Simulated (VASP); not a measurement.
# AgCl: crystal structure

Chlorargyrite (AgCl), cubic, space group Fm3̄m (No. 225), with a = 5.355 Å. Cell and atoms were relaxed with LDA in VASP.

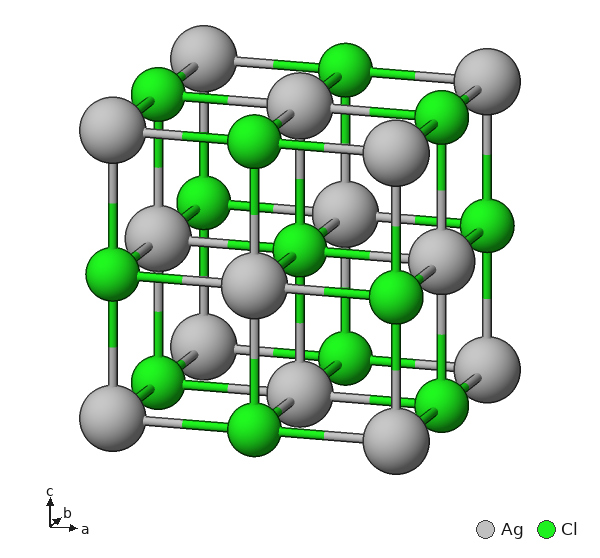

An atom on a face belongs half to this cell, one on an edge a quarter and one at a corner an eighth, since the neighbouring cells share it. That gives:

| element | place | drawn | share of each | atoms |
| --- | --- | --- | --- | --- |
| Ag | at a corner | 8 | 1/8 | 1 |
| Ag | on a face | 6 | 1/2 | 3 |
| Cl | on an edge | 12 | 1/4 | 3 |
| Cl | inside | 1 | 1 | 1 |

So the cell holds 4 Ag and 4 Cl, which is four formula units of AgCl.

Its volume is 153.56 Å³ and the atoms in it weigh 573.27 u, so the density is 573.27 × 1.6605 / 153.56 = 6.20 g/cm³.

Run time: 47 s on 2 MPI ranks of AMD EPYC 7R43 (Zen 3), shared host (VASP, cell relaxation, LDA, AgCl, 2 atoms, k-mesh 8×8×8, cutoff 450 eV).
